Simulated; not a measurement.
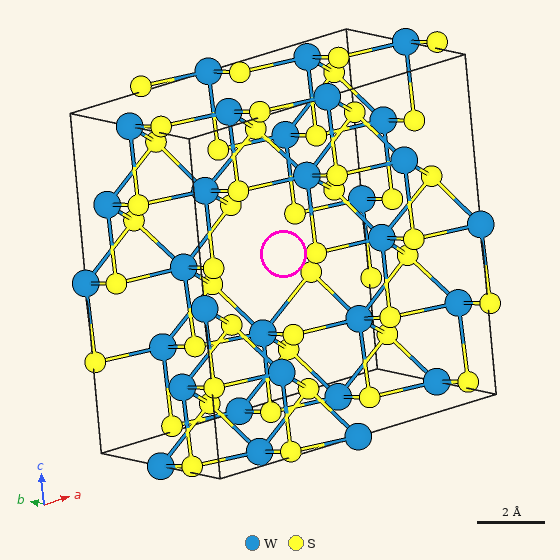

Drawn in the ball-and-stick manner and seen from a general direction. The lines enclose the supercell; boundary atoms appear with their images. The host is WS2, in a cell of 48 sites, and the cell carries a charge of -1. A ring marks the defect's site.

What defect is present?

A tungsten vacancy. Around the empty site lie six S at about 2.5 Å.

All computed values are from DFT PBE, scalar-relativistic, plane waves, PAW. Settings: plane waves up to 420 eV, a 1×1×1 mesh of k-points, Gaussian smearing of 0.01 eV, collinear spins.

Does the calculation give a net moment?

Yes, 1.0 μB in the cell.

The atoms were relaxed in the host's cell with the program, DFT PBE, scalar-relativistic, plane waves, PAW.

Timing: the PBE relaxation behind this (47 atoms in its input) took 31 s (wall time) on 4 threads of Arm Neoverse V1, with a peak memory of 1.7 GiB. The machine was shared, and the program was a development build.
